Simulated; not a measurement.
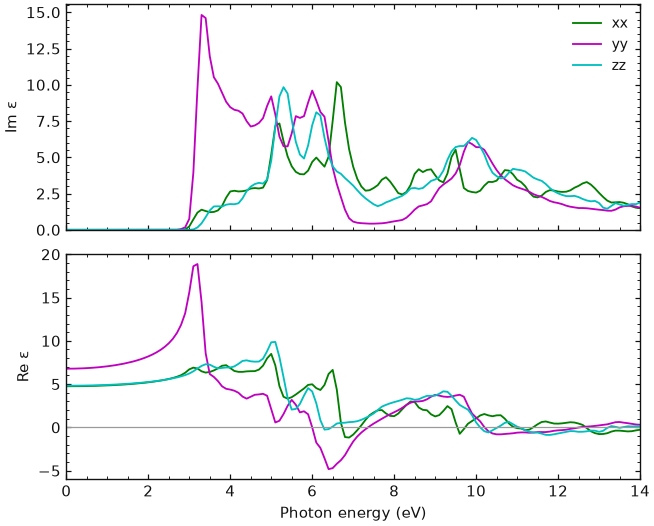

Imaginary and real parts of the dielectric function from interband transitions, 12×12×8 mesh, 0.1 eV broadening.

Calculation on Ta$_{2}$O$_{5}$, space group P2/m (No. 10), 7 atoms in the cell.

Method: DFT LDA, scalar-relativistic, plane waves, PAW, no spin polarisation, 8×8×4 k mesh, 420 eV cutoff.

> Where does absorption set in?

The smallest direct gap is 2.73 eV; Im ε reaches a twentieth of its peak at about 3.1 eV.

> What does the number of distinct curves say about the crystal?

All three diagonal components differ: the response is biaxial.

> Where are the main peaks of Im ε?

The most prominent peaks of Im ε (xx) lie at 5.2 eV (7.3), 6.6 eV (10), 9.5 eV (5.5) and 10.7 eV (4.1). For yy they lie at 3.3 eV (15), 5.0 eV (9.2), 6.0 eV (9.6) and 9.8 eV (6.1). For zz they lie at 5.3 eV (9.8), 6.1 eV (8.1) and 9.9 eV (6.3).

> Does it absorb visible light at this level?

It absorbs visible light at this level: direct transitions start within the visible range (semilocal gaps are too small, so the true onset lies higher).

Independent particles: no excitons or local fields. Re ε holds only the bands summed; completed, the static electronic values are 4.92, 6.94 and 4.98. Spin-orbit coupling is left out, which matters for Ta.

The LDA single point behind this (7 atoms in its input) took 6.8 min of wall time on 4 threads of AMD EPYC (Zen 3), with a peak memory of 5.5 GiB. Launch command: `dft run input.yaml --threads 4 --pin off --max-ram 12288MiB --backend cpu --events-out ev --progress --plain --runs-dir out`. The host was shared, and the program was a development build.
